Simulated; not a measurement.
# Decaying states in the gap of Ga2HgTe4, part 2 of 2

Wanted: the complex bands of Ga2HgTe4 across its gap.

PBE DFT, plane waves, PAW files (the session's first sound run).

So far, gap on the k-mesh (eV): step 2 (the bulk crystal and its band edges, PBE) 0.430; step 3 (complex bands, plane (001), k-mesh 4×4×4, PBE) 0.430; step 5 (r2SCAN, cutoff 500 eV) 0.767.

### 6. Complex bands at another level, cutoff 500 eV

This step: r2SCAN DFT, plane waves, PAW files; complex bands by layer matching along the plane's normal.

The complex bands at that level, over its own gap, at (0, 0) and (0.5, 0).

File input.yaml:

```yaml
crystal:
  lattice:
    - [5.99588612, 0.0, 0.0]
    - [0.0, 5.99588612, 0.0]
    - [2.99794306, 2.99794306, 6.30953077]
  atoms:
    - { symbol: Ga, position: [0.75, 0.25, 0.5] }
    - { symbol: Ga, position: [0.25, 0.75, 0.5] }
    - { symbol: Hg, position: [0.0, 0.0, 0.0] }
    - { symbol: Te, position: [0.15436355, 0.59757948, 0.24805697] }
    - { symbol: Te, position: [0.59757948, 0.15436355, 0.24805697] }
    - { symbol: Te, position: [0.40242052, 0.40242052, 0.75194303] }
    - { symbol: Te, position: [0.84563645, 0.84563645, 0.75194303] }
kpoints:
  mp_grid: { grid: [4, 4, 4] }
scf:
  occupations: { method: fixed }
hamiltonian:
  xc: r2scan
output:
  eigenvalues: true
  transmission:
    leads: [[0, 0]]
    kpoints: [[0.0, 0.0], [0.5, 0.0]]
    e_range: [-1.0, 1.77]
    de: 0.05
```

Launch:

```sh
dft run input.yaml --threads 2 --pin off --max-ram 4096MiB --backend cpu --events-out ev --progress --plain --runs-dir out
```

Numbers of over 12 decimals in the logs are rounded to 6 here.

What it wrote:

```text
[...]
Crystal: 7 atoms, lattice volume = 226.832 Å³
Basis set: ecut = 500 eV, 5767 PW (Γ), exchange–correlation on 180×180×240 points (64 copies of the dense FFT grid, shifted against one another)
Bands: 66, of which v1, the nominal top of the filled ones, is band 55 counted from 1 (54 counted from 0)
Symmetry: 8 space group operations
[...]
k-points: 13 of 64 (time reversal used)
[...]
SCF iter   1: F=—  HF=-49390.135517 eV  |F-HF|=—  |Δ(HF+E_count)|=         —  Δρ=5.87e-3  dr2=4.13e-2  dr2_τ=2.21e-2  ethr=1.77e-3  ⟨swp⟩=5.0  Hψ=2710  notcnv=0  defer=115
[...]
SCF iter   7: F=-49390.155883 eV  HF=-49390.155883 eV  |F-HF|=2.93e-9  |Δ(HF+E_count)|=   4.53e-7  Δρ=4.55e-6  dr2=5.31e-8  dr2_τ=2.78e-9  ethr=9.09e-11  ⟨swp⟩=11.0  Hψ=3816  notcnv=0
SCF 1 converged in 7 iterations: F = -49390.155883 eV  dr2 = 5.31e-8
[...]
transmission: 9 of 18 steps passed
transmission: 18 of 18 steps passed
SCF converged after 7 iterations
Free energy (F): -49390.155883 eV
[...]
Internal energy: -49390.155883 eV  (E = F + TS)
E sigma→0 (E₀):  -49390.155883 eV
Fermi energy:    7.266466 eV
[...]
--- Band table (eV; the first three rows and the last of 13) ---
  k-point 0: bands = [... 51 lower, 4.7875, 6.9524, 7.2665, 7.2665, 8.0340, 9.0103, 9.3997, 10.2006, ... 7 higher]
  k-point 1: bands = [... 51 lower, 4.9454, 5.8408, 6.9024, 6.9024, 8.6557, 9.0986, 9.2404, 9.5293, ... 7 higher]
  k-point 2: bands = [... 51 lower, 5.1095, 5.4615, 6.5247, 6.5247, 8.5686, 8.7132, 9.0804, 9.6140, ... 7 higher]
  k-point 12: bands = [... 51 lower, 5.5119, 5.6028, 6.9796, 6.9796, 8.8101, 8.8101, 9.1869, 11.6276, ... 7 higher]
--- Transmission ---
  basis      : 373 plane waves across, 9 finite elements along
  points     : 2, as listed
[...]
crystal 0  : Hg1Te4Ga2, at the sites [0, 0], period 6.3095 Å: whole cells are its period
[...]
channels       : 0.000000e0 a spin
[...]
slowest decay  : 0.0840 /Å at (0.0000, 0.0000)
```

Run time: 4.4 min. Hardware: 2 threads of Arm Neoverse N1, shared host; peak memory 2 GiB.

Numbers from this step:

```yaml
free_energy: -49390.1559 eV
gap_on_the_k_mesh: 0.7675 eV
level_to_which_the_leads_are_filled: 0.3838 eV from the Fermi level
decay_constant_at_the_filling_level_zone_centre: 0.08401 Å⁻¹
decay_constant_at_the_filling_level_slowest_listed_point: 0.084 Å⁻¹
```

K parallel (0, 0); values up to 1.5 1/Å, a degenerate pair printed once or twice; energies at which all values exceed this have no row. The Im kz of the slowest decaying states by energy, zero at the highest filled level on the SCF mesh:

```
energy (eV)  decay 1 (Å⁻¹)  decay 2 (Å⁻¹)  decay 3 (Å⁻¹)  decay 4 (Å⁻¹)
    -1.0000          0.164          0.248          0.352          0.358
    -0.7500         0.0318          0.265          0.342          0.364
    -0.5000          0.275          0.329          0.365          0.847
    -0.2500         0.0401          0.280          0.313          0.362
     0.0000        0.00342         0.0780          0.280          0.294
     0.2500         0.0873          0.173          0.270          0.275
     0.5000         0.0774          0.230          0.241          0.265
     0.7500         0.0235          0.204          0.248          0.266
     1.0000          0.154          0.223          0.291          0.301
     1.2500         0.0650          0.178          0.279          0.307
     1.5000         0.0865          0.252          0.318          0.349
     1.7500          0.165          0.219          0.263          0.324
```

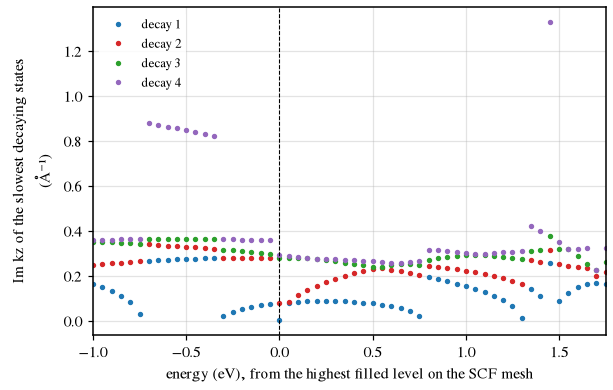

Im kz of the slowest decaying states, plotted against energy.

K parallel (0, 0). The Re kz of states that move upwards by energy, zero at the highest filled level on the SCF mesh:

```
energy (eV)  channel 1 (Å⁻¹)  channel 2 (Å⁻¹)  channel 3 (Å⁻¹)
      -1.00           -0.172                -                -
      -0.85           -0.145                -                -
      -0.70           -0.425           -0.425           -0.117
      -0.50           -0.309           -0.309          -0.0757
      -0.35           -0.243           -0.243          -0.0313
      -0.20           -0.174           -0.174                -
      -0.05          -0.0833          -0.0833                -
       0.00                -                -                -
       0.15                -                -                -
       0.30                -                -                -
       0.45                -                -                -
       0.60                -                -                -
       0.80           0.0333                -                -
       0.95           0.0871                -                -
       1.10            0.131                -                -
       1.25            0.181                -                -
       1.45           -0.460           -0.386            0.310
       1.60           -0.338                -                -
       1.75           -0.299           0.0613                -
```

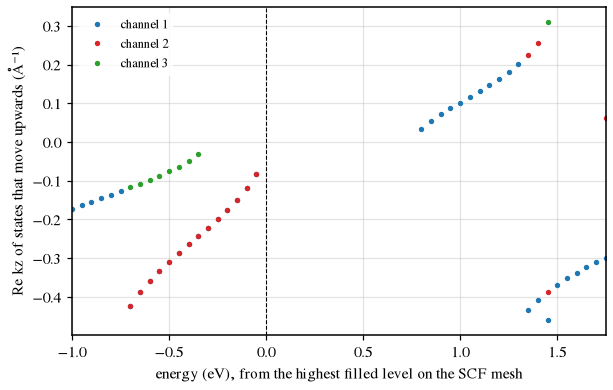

Re kz of states that move upwards, plotted against energy.

K parallel (0.5, 0); values up to 1.5 1/Å, a degenerate pair printed once or twice; energies at which all values exceed this have no row. Im kz of the slowest decaying states against energy, zero at the highest filled level on the SCF mesh:

```
energy (eV)  decay 1 (Å⁻¹)  decay 2 (Å⁻¹)  decay 3 (Å⁻¹)  decay 4 (Å⁻¹)
    -1.0000         0.0578          0.116          0.883           1.30
    -0.7500          0.181          0.198          0.845           1.29
    -0.5000          0.214          0.254          0.806           1.28
    -0.2500          0.234          0.291          0.768           1.27
     0.0000          0.244          0.317          0.731           1.26
     0.2500          0.249          0.335          0.694           1.25
     0.5000          0.248          0.347          0.658           1.25
     0.7500          0.242          0.353          0.623           1.22
     1.0000          0.230          0.354          0.589           1.18
     1.2500          0.212          0.349          0.557           1.15
     1.5000          0.184          0.338          0.526           1.12
     1.7500          0.139          0.320          0.496           1.08
```

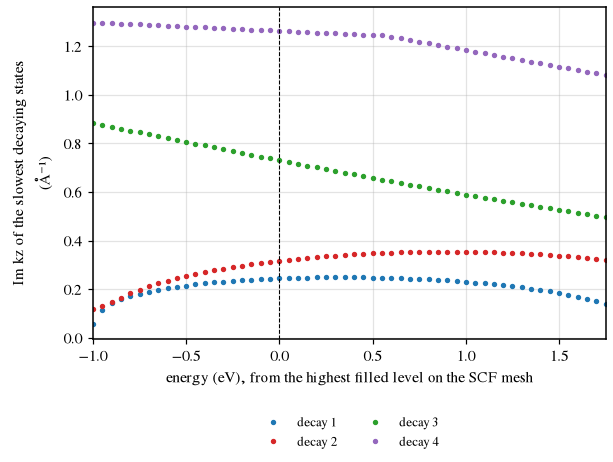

Im kz of the slowest decaying states, plotted against energy.

At the listed wavevectors the last open channel is at -0.05 eV and the next at +0.80 eV on the grid. At +0.40 eV, the grid energy nearest the filling level (the middle of the gap on the SCF mesh), the slowest state at the listed wavevectors decays with κ = 0.084 Å⁻¹, its amplitude falling by e over 12 Å; the first such run, plane (001), gave 0.0583 Å⁻¹.

### 7. A check of the settings

This step: PBE DFT, plane waves, PAW files; complex bands by layer matching along the plane's normal; changed: scf.occupations.method = "cold", scf.occupations.width = 0.15, kpoints.mp_grid.grid = [6, 6, 6].

This run repeats an earlier one, its twin (the complex run, plane (001)), with three settings changed (kpoints.mp_grid.grid, scf.occupations.method, scf.occupations.width; files written aside). It is meant to test whether the SCF mesh is converged and how much rests on the smearing. Where the input is shown as a difference, that is against the step before, not the twin.

input.yaml: that of step 6 with these lines changed.

```diff
@@ -14,7 +14,7 @@
 kpoints:
-  mp_grid: { grid: [4, 4, 4] }
+  mp_grid: { grid: [6, 6, 6] }
 scf:
-  occupations: { method: fixed }
+  occupations: { method: cold, width: 0.15 }
 hamiltonian:
-  xc: r2scan
+  xc: pbe
 output:
@@ -24,3 +24,3 @@
     kpoints: [[0.0, 0.0], [0.5, 0.0]]
-    e_range: [-1.0, 1.77]
+    e_range: [-1.0, 1.43]
     de: 0.05
```

What it wrote:

```text
[...]
Crystal: 7 atoms, lattice volume = 226.832 Å³
Basis set: ecut = 420 eV, 4429 PW (Γ)
Bands: 66, of which v1, the nominal top of the filled ones, is band 55 counted from 1 (54 counted from 0)
Symmetry: 8 space group operations
[...]
k-points: 30 of 216 (time reversal used)
[...]
SCF iter   1: F=—  HF=-49301.314953 eV  |F-HF|=—  |Δ(HF+E_count)|=         —  Δρ=8.58e-4  dr2=1.95e-3  ethr=1.77e-3  ⟨swp⟩=6.9  Hψ=7444  notcnv=0
[...]
SCF iter   9: F=-49301.329621 eV  HF=-49301.329621 eV  |F-HF|=2.80e-8  |Δ(HF+E_count)|=   5.56e-9  S|Δr|=   1.04e-8  Δρ=3.54e-6  dr2=2.59e-8  ethr=3.66e-11  ⟨swp⟩=1.9  Hψ=6404  notcnv=0
SCF 1 converged in 9 iterations: F = -49301.329621 eV  dr2 = 2.59e-8
[...]
transmission: 8 of 16 steps passed
transmission: 16 of 16 steps passed
SCF converged after 9 iterations
Stability not checked: this state was not tested for a lower state beside it, because cold or Methfessel-Paxton smearing, or corrected tetrahedra, fill the levels in a way that the test cannot read (fill_not_monotonic; see scf.lower_state_search)
Free energy (F): -49301.329621 eV
F+E_penalty+E_count: -49301.329621 eV  (lagrangian_ev)
[...]
Internal energy: -49301.329621 eV  (E = F + TS)
E sigma→0 (E₀):  -49301.329621 eV
Fermi energy:    7.755156 eV
Smearing:        width narrowed from 0.1500 eV (input) to 0.0635 eV after iteration 7, whose occupations did not sum to the number of electrons (Fermi level in a gap)
Step filling:    the computed levels leave a gap of 0.4298 eV = 6.8 smearing widths at the electron count; against every level under it full and every level over it empty, smearing changes F+E_penalty+E_count by -1.12e-9 meV and its σ→0 estimate by -1.71e-6 meV
[...]
--- Band table (eV; the first three rows and the last of 30) ---
  k-point 0: bands = [... 51 lower, 5.1164, 7.1935, 7.4939, 7.4939, 7.9237, 8.9689, 9.3535, 10.1315, ... 7 higher]
  k-point 1: bands = [... 51 lower, 5.1819, 6.4927, 7.3139, 7.3139, 8.4448, 9.0160, 9.4179, 9.6130, ... 7 higher]
  k-point 2: bands = [... 51 lower, 5.3538, 5.7225, 6.9566, 6.9566, 8.7249, 8.8755, 9.0743, 9.5183, ... 7 higher]
  k-point 29: bands = [... 51 lower, 5.9064, 6.1115, 7.1311, 7.2465, 8.4854, 9.0104, 9.0707, 11.4938, ... 7 higher]
--- Transmission ---
  basis      : 317 plane waves across, 8 finite elements along
  points     : 2, as listed
[...]
crystal 0  : Hg1Te4Ga2, at the sites [0, 0], period 6.3095 Å: whole cells are its period
[...]
channels       : 0.000000e0 a spin
[...]
slowest decay  : 0.0532 /Å at (0.0000, 0.0000)
```

Elapsed: 3.6 min, on 2 threads; peak memory 1 GiB.

Numbers from this step:

```yaml
free_energy: -49301.3296 eV
fermi_energy: 7.755 eV
gap_on_the_k_mesh: 0.4298 eV
level_to_which_the_leads_are_filled: 0 eV from the Fermi level
decay_constant_at_the_filling_level_zone_centre: 0.05325 Å⁻¹
decay_constant_at_the_filling_level_slowest_listed_point: 0.0532 Å⁻¹
```

K parallel (0, 0); values up to 1.5 1/Å, a degenerate pair printed once or twice; energies at which all values exceed this have no row. Table of Im kz of the slowest decaying states by energy, zero at the Fermi level:

```
energy (eV)  decay 1 (Å⁻¹)  decay 2 (Å⁻¹)  decay 3 (Å⁻¹)  decay 4 (Å⁻¹)
    -1.0000         0.0393          0.259          0.329          0.354
    -0.7500          0.268          0.314          0.354          0.813
    -0.5000         0.0339          0.272          0.296          0.350
    -0.2500         0.0393         0.0611          0.270          0.273
     0.0000         0.0532          0.177          0.244          0.262
     0.2500          0.208          0.232          0.248          0.318
     0.5000          0.158          0.226          0.267          0.300
     0.7500         0.0720          0.185          0.277          0.290
     1.0000         0.0708          0.250          0.305          0.341
     1.2500          0.156          0.216          0.272          0.314
```

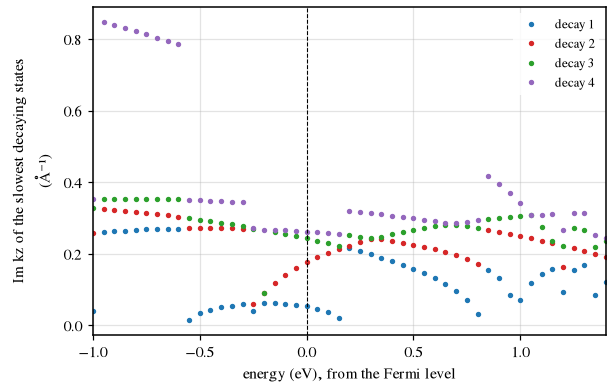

Im kz of the slowest decaying states against energy.

K parallel (0, 0). The Re kz of states that move upwards by energy, zero at the Fermi level:

```
energy (eV)  channel 1 (Å⁻¹)  channel 2 (Å⁻¹)  channel 3 (Å⁻¹)
     -1.000           -0.118                -                -
     -0.800           -0.333           -0.333          -0.0794
     -0.600           -0.241           -0.241          -0.0285
     -0.400           -0.144           -0.144                -
     -0.200                -                -                -
      0.000                -                -                -
      0.200           0.0276                -                -
      0.400           0.0874                -                -
      0.600            0.140                -                -
      0.800            0.205                -                -
      1.000           -0.370                -                -
      1.200           -0.310                -                -
      1.400           -0.262                -                -
```

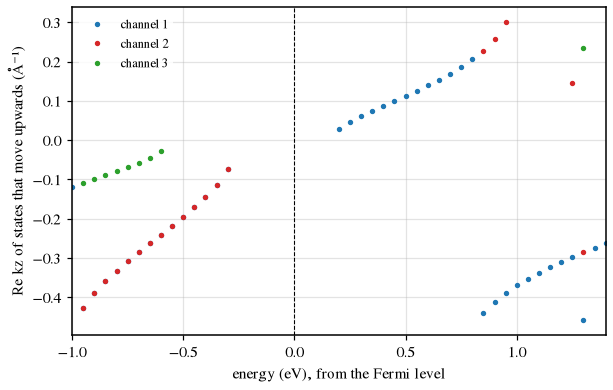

Re kz of states that move upwards, plotted against energy.

K parallel (0.5, 0); values up to 1.5 1/Å, a degenerate pair printed once or twice; energies at which all values exceed this have no row. Table of Im kz of the slowest decaying states by energy, zero at the Fermi level:

```
energy (eV)  decay 1 (Å⁻¹)  decay 2 (Å⁻¹)  decay 3 (Å⁻¹)  decay 4 (Å⁻¹)
    -1.0000          0.172          0.193          0.829           1.28
    -0.7500          0.207          0.250          0.789           1.27
    -0.5000          0.226          0.287          0.749           1.26
    -0.2500          0.235          0.312          0.710           1.25
     0.0000          0.238          0.328          0.672           1.24
     0.2500          0.235          0.338          0.634           1.22
     0.5000          0.225          0.341          0.598           1.18
     0.7500          0.209          0.339          0.562           1.15
     1.0000          0.182          0.329          0.528           1.11
     1.2500          0.138          0.311          0.495           1.08
```

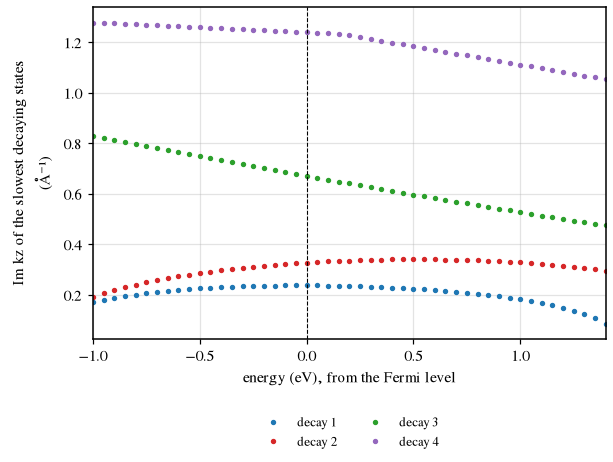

Im kz of the slowest decaying states against energy.

The filling level or the zero moved, so the decay constant is read at +0.00 eV here and at +0.20 eV in the twin, and the two can't be compared directly.

### 8. What came out

```json
{
 "band gap": "0.430 eV",
 "least decay constant at mid-gap, normal to (001)": "0.0583 Å⁻¹",
 "least decay constant on a mesh, normal to (001)": "0.0576 Å⁻¹",
 "least decay constant, r2SCAN": "0.084 Å⁻¹"
}
```

With PBE, the slowest decay at the wavevectors tried is κ = 0.0583 Å⁻¹, normal to (001). Through such a film the transmission near mid-gap falls as exp(−2κd), a factor of ten every 20 Å. A free electron under a barrier of half the gap would need a mass of 0.060 mₑ to decay at this rate. With r2SCAN the gap goes from 0.430 to 0.767 eV and the decay constant, over the first 2 listed wavevectors, from 0.0583 to 0.084 Å⁻¹. A semilocal functional narrows gaps, while spin-orbit coupling, left out here, narrows them in compounds of heavy elements, so the error in κ can go either way.

[Logs are printed without paths, hosts, clocks, repeated set-up lines and the standing remarks that a program may print on its own settings, such as how far it seeks lower states.]

[Hosts, paths, dates, database ids (printed as entryN), source tags and the programs' standing remarks are cut or masked in the printed files.]
